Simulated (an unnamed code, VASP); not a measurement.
# AgCl in two plane-wave programs

One calculation is typed for both programs; each brings its own data sets and cutoff. How far apart do they land? The cell comes out of the VASP series on this material, whose earlier steps may have relaxed, scaled or displaced it; both programs get it as it stands.

Main program and level: unnamed code; plane waves, with VASP 6.6.1 beside it; zone-centre phonons at LDA.

### Step 1. Set-up

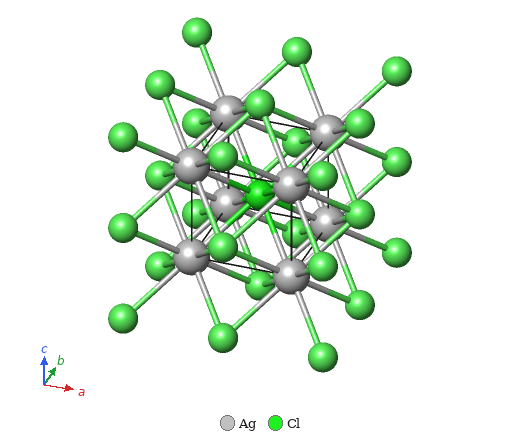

The starting structure, seen from a free direction (silver light grey, chlorine green). Some periodic images of atoms are drawn too.

### Step 2. The unnamed code: zone-centre phonons, LDA

The unnamed code runs on its default PAW (the set named soft_2) files.

Second derivatives magnify differences that forces hide, and they need a tight electronic threshold.

Input file input.yaml:

```yaml
crystal:
  lattice:
    - [3.433973, 0.0, 0.0]
    - [0.0, 3.433973, 0.0]
    - [0.0, 0.0, 3.433973]
  atoms:
    - { symbol: Ag, position: [0.0, 0.0, 0.0] }
    - { symbol: Cl, position: [0.5, 0.5, 0.5] }
hamiltonian:
  xc: lda
  pseudopotentials: { kind: paw }
kpoints:
  mp_grid: { grid: [12, 12, 12] }
scf:
  occupations: { method: fixed }
phonons:
  method: dfpt
  qpoints: [[0, 0, 0]]
  dielectric: true
  rigid_motions: translations
```

On the command line:

```
dft run input.yaml --threads 4 --pin off --max-ram 9216MiB --backend cpu --events-out ev --progress --plain --runs-dir out
```

Numbers of over 12 decimals in the logs are rounded to 6 here.

The program printed:

```text
Engine: dft, x86_64-unknown-linux-gnu
Pseudopotentials: kind: paw
Pseudopotential: Ag, paw, valence charge 19, recommended cutoff 420 eV (normal), Ag.paw
Pseudopotential: Cl, paw, valence charge 7, recommended cutoff 420 eV (normal), Cl.paw
Functional definition: SPW92
  exchange = slater_x
  correlation = pw_c
Crystal: 2 atoms, lattice volume = 40.494 Å³
Basis set: ecut = 420 eV, 751 PW (Γ), exchange–correlation on 48×48×48 points (8 copies of the dense FFT grid, shifted against one another)
Bands: 17, of which v1, the nominal top of the filled ones, is band 13 counted from 1 (12 counted from 0)
Symmetry: 48 space group operations
k-points: 196 of 1728 (irreducible under 8 space group operations, time reversal used)
Non-local potential: Ag, projectors of the file, l = 0: 3, l = 1: 2, l = 2: 2, l = 3: 1
Non-local potential: Cl, projectors of the file, l = 0: 2, l = 1: 2, l = 2: 2
PAW form: soft (Blöchl's): semilocal exchange-correlation on the pseudo side does not see the compensation charge
PAW frozen core: Ag, regenerated for the run's functional, and the local potential with it (the file was generated under x = pbe(κ = 0.804, μ = 0.219515), c = pbe(β = 0.066725))
PAW frozen core: Cl, regenerated for the run's functional, and the local potential with it (the file was generated under x = pbe(κ = 0.804, μ = 0.219515), c = pbe(β = 0.066725))
PAW one-centre angular grid: Ag, 590 points (default); XC on 64 Gauss nodes
PAW one-centre angular grid: Cl, 110 points (default); XC on 64 Gauss nodes
Initial density: superposition of atomic densities (neutral atoms: chi_scale 0, normalization atom), corrected by the library's trained network
Initial wavefunctions: pseudopotential atomic-orbital guess
Functional: x = slater, c = lda
SCF iter   1: F=—  HF=-8502.545127 eV  |F-HF|=—  |Δ(HF+E_count)|=         —  Δρ=1.10e-2  dr2=4.66e-2  ethr=1.77e-3  ⟨swp⟩=4.5  Hψ=13344  notcnv=0  defer=305
preconditioner: auto → none  [insulator: Δε(μ)=0.142 eV  Ē_g=10.791 eV  n_scr=6 (ndim 8)  ℏωp=24.8 eV  f_vac=0.000  ε∞_Penn≈6.3]
SCF iter   2: F=—  HF=-8502.531000 eV  |F-HF|=—  |Δ(HF+E_count)|=   1.41e-2  Δρ=4.17e-3  dr2=3.00e-3  ethr=1.79e-4  ⟨swp⟩=2.1  Hψ=6746  notcnv=0  defer=367
SCF iter   3: F=—  HF=-8502.530029 eV  |F-HF|=—  |Δ(HF+E_count)|=   9.71e-4  Δρ=1.79e-3  dr2=6.31e-4  ethr=1.15e-5  ⟨swp⟩=2.1  Hψ=5644  notcnv=0  defer=373
SCF iter   4: F=—  HF=-8502.529902 eV  |F-HF|=—  |Δ(HF+E_count)|=   1.28e-4  Δρ=8.18e-4  dr2=2.76e-4  ethr=2.43e-6  ⟨swp⟩=2.0  Hψ=5490  notcnv=0  defer=373
SCF iter   5: F=—  HF=-8502.529812 eV  |F-HF|=—  |Δ(HF+E_count)|=   8.96e-5  Δρ=1.18e-4  dr2=5.25e-6  ethr=1.06e-6  ⟨swp⟩=2.4  Hψ=4368  notcnv=0  defer=26
SCF iter   6: F=—  HF=-8502.529816 eV  |F-HF|=—  |Δ(HF+E_count)|=   4.24e-6  Δρ=1.07e-5  dr2=3.52e-8  ethr=2.02e-8  ⟨swp⟩=2.4  Hψ=5018  notcnv=0
SCF iter   7: F=—  HF=-8502.529813 eV  |F-HF|=—  |Δ(HF+E_count)|=   3.45e-6  Δρ=5.93e-7  dr2=8.67e-11  ethr=1.00e-12  ⟨swp⟩=5.7  Hψ=20003  notcnv=0
SCF iter   8: F=-8502.529813 eV  HF=-8502.529813 eV  |F-HF|=1.82e-12  |Δ(HF+E_count)|=  3.09e-11  Δρ=1.47e-7  dr2=3.52e-12  ethr=1.00e-12  ⟨swp⟩=4.0  Hψ=14087  notcnv=0
SCF 1 converged in 8 iterations: F = -8502.529813 eV  dr2 = 3.52e-12
  greatest PAW one-centre occupation: 1.002 electrons in one spin orbital (limit 2), on the Ag atom at site 0 (counted from 0), in its partial waves of l = 0
DFPT response loops at Γ: preconditioner auto → Resta (q_TF=auto, 2.534 Å⁻¹)  ε∞=14.7 (no band partly filled); β = 1.00, the filter's whole step (`scf.mixing.beta` (0.50) is not read by the response loops at its default; to damp them type it under 1.00, their step now; it binds the ground state too); Broyden in place of MSR1
── the response to a field inside a basis, on 12×12×12 k-points: an SCF that follows is theirs, and a resumed run solves both again ──
Bands: 14, of which v1, the nominal top of the filled ones, is band 13 counted from 1 (12 counted from 0)
k-points: 56 of 1728
Initial density: handed on by an earlier stage of this run
Initial wavefunctions: pseudopotential atomic-orbital guess (no wavefunctions were taken with the density)
Eigensolver: Dense (56 Hₖ)
SCF iter   1: F=—  HF=-8502.526354 eV  |F-HF|=—  |Δ(HF+E_count)|=         —  Δρ=2.52e-4  dr2=2.50e-6  ethr=1.00e-1
preconditioner: auto → none  [insulator: Δε(μ)=0.648 eV  Ē_g=6.986 eV  n_scr=6 (ndim 8)  ℏωp=24.8 eV  f_vac=0.000  ε∞_Penn≈13.6]
SCF iter   2: F=—  HF=-8502.526355 eV  |F-HF|=—  |Δ(HF+E_count)|=   1.02e-6  Δρ=1.27e-4  dr2=9.34e-7  ethr=9.62e-9
SCF iter   3: F=—  HF=-8502.526356 eV  |F-HF|=—  |Δ(HF+E_count)|=   8.07e-7  Δρ=5.61e-5  dr2=1.20e-6  ethr=3.59e-9
SCF iter   4: F=-8502.526356 eV  HF=-8502.526356 eV  |F-HF|=3.44e-9  |Δ(HF+E_count)|=   3.74e-7  Δρ=4.94e-6  dr2=5.53e-9  ethr=3.59e-9
SCF 1 converged in 4 iterations: F = -8502.526356 eV  dr2 = 5.53e-9
DFPT response loops at Γ: preconditioner auto → none (the input reference at scf.mixing.eps_inf says where Resta's filter doesn't serve); β = 0.50; Broyden in place of MSR1
WARN: field response: ε∞ stands inside a basis, on 12×12×12 points; the force constants stand on the 12×12×12 k-mesh, whose period is 13.80 times the interband length at k = (0.0000, 0.0000, 0.0000), direct gap 1.792 eV, under 14: take them and everything formed from them as unconverged, and compare with a denser kpoints.mp_grid
SCF converged after 8 iterations
Free energy (F): -8502.529813 eV
Harris-Foulkes:  -8502.529813 eV  (|F-HF|=1.82e-12)
Internal energy: -8502.529813 eV  (E = F + TS)
E sigma→0 (E₀):  -8502.529813 eV
Fermi energy:    8.118539 eV
--- Per-component energies (eV) ---
  E_band       = -349.892867
  E_kinetic    = 686.931873
  E_local      = -3090.242255  (includes V_loc(G=0)·N_el)
  E_nonlocal   = 120.909807
  E_hartree    = 1350.312873
  E_xc         = -286.408414
  E_vxc        = -351.882233  (∫ρ·V_xc dr)
  E_paw        = -4398.693144  (= ΣΔE_a)
  E_vpaw       = -416.236132  (= ΣTr[D̂ρ^β])
  E_aug_tail   = 0.000362  (compensation charges beyond the density's cutoff)
  E_ewald      = -2886.256214
  E_core_change = 0.915299  (= ΣΔE_core)
  E_smearing   = -0.000000  (= −TS)
  E_closure    = 0.000000  (closes the sum)
  Σ components = -8502.529813   (vs F -8502.529813, Δ=0.00e0)
--- Band table (eV; the first three rows and the last of 196) ---
  k-point 0: bands = [... 9 lower, 6.2732, 6.6022, 6.6022, 6.6022, 8.3943, 17.2896, 17.2896, 21.4624]
  k-point 1: bands = [... 9 lower, 6.2766, 6.2919, 6.8401, 6.8401, 8.8084, 17.2869, 17.3199, 20.9999]
  k-point 2: bands = [... 9 lower, 6.0624, 6.2860, 7.1956, 7.1956, 9.5718, 17.1787, 17.2790, 20.1007]
  k-point 195: bands = [... 9 lower, 6.6007, 7.9303, 7.9303, 7.9303, 12.6282, 12.6282, 12.6282, 14.5164]
--- Phonons (Γ-DFPT): 2 representative perturbations + reference, on 196 of 1728 k-points (Σ response iterations 6) ---
  k mesh reduced under 8 symmetry operations, with k and −k counted as one. Each operation leaves every solved perturbation unchanged. A smaller set is not considered because the run solves the response to a homogeneous field
  ASR residual: 1.796e-4 → 0.000e0 eV/Å²; symmetrization residual: 8.429e-6 eV/Å²
  ASR residual per site (eV/Å²): 6.49e-6 1.80e-4
  Γ frequencies (cm⁻¹): -65.69 -65.69 -65.69 0.00 0.00 0.00
  ε∞ (high-frequency dielectric tensor):
        6.301354     0.000000     0.000000
        0.000000     6.301354     0.000000
        0.000000     0.000000     6.301354
  softest optical mode at Γ: -65.69 cm⁻¹; the repairs (sum rule, projections) moved no ω² at Γ by more than (1.33 cm⁻¹)²
  Born effective charges Z* (e; rows j = field, columns β = displacement):
    site 0:
         1.60681    0.00000    0.00000
         0.00000    1.60681   -0.00000
         0.00000    0.00000    1.60681
    site 1:
        -1.60681   -0.00000    0.00000
        -0.00000   -1.60681    0.00000
         0.00000   -0.00000   -1.60681
  Z* charge neutrality: 5.972e-4 e pre-enforcement
  solved inside a basis spanned on kpoints, on 12×12×12 k-points, its susceptibility summed on 16×16×16: ε∞ is read to err by 2.2e-2, Z* by 2.0e-2 e (field_mesh: kpoints solves on kpoints); Z* is corrected for what the basis lacks
  optical modes at Γ without the LO–TO term, one row a degenerate level:
      ω (cm⁻¹)  modes    IR ((D/Å)²/amu)
        -65.69      3             6.6974
  optical modes at Γ + LO–TO along q̂ = [1.0000, 0.0000, 0.0000]:
      ω (cm⁻¹)  modes    IR ((D/Å)²/amu)
        -65.69      2             4.4649
        119.77      1             2.2325
  optical modes at Γ + LO–TO along q̂ = [0.0000, 1.0000, 0.0000]:
      ω (cm⁻¹)  modes    IR ((D/Å)²/amu)
        -65.69      2             4.4649
        119.77      1             2.2325
  optical modes at Γ + LO–TO along q̂ = [0.0000, 0.0000, 1.0000]:
      ω (cm⁻¹)  modes    IR ((D/Å)²/amu)
        -65.69      2             4.4649
        119.77      1             2.2325
--- Phonons (arbitrary-q DFPT): 1 explicit q-point ---
  q = [0, 0, 0] (of the zone-centre solve; hermiticity 3.98e-5, symmetrization 6.49e-12): -65.69 -65.69 -65.69 -0.00 -0.00 0.00
  sum rule: each row above includes the acoustic sum rule's correction from the zone centre's row sums; it moved no ω² by more than (1.17 cm⁻¹)²
```

Wall time 13 s (4 threads of AMD EPYC 9B14 (Zen 4), shared host); peak memory 0.8 GiB; 48 s of CPU time.

(Part 1 of 2 ends here.)

[Lines on the potential files, build, host, timing and source positions are cut from VASP's logs without a mark.]

[Logs are printed without paths, hosts, clocks, repeated set-up lines and the standing remarks that a program may print on its own settings, such as how far it seeks lower states.]

[Hosts, paths, dates, database ids (printed as entryN), source tags and the programs' standing remarks are cut or masked in the printed files.]
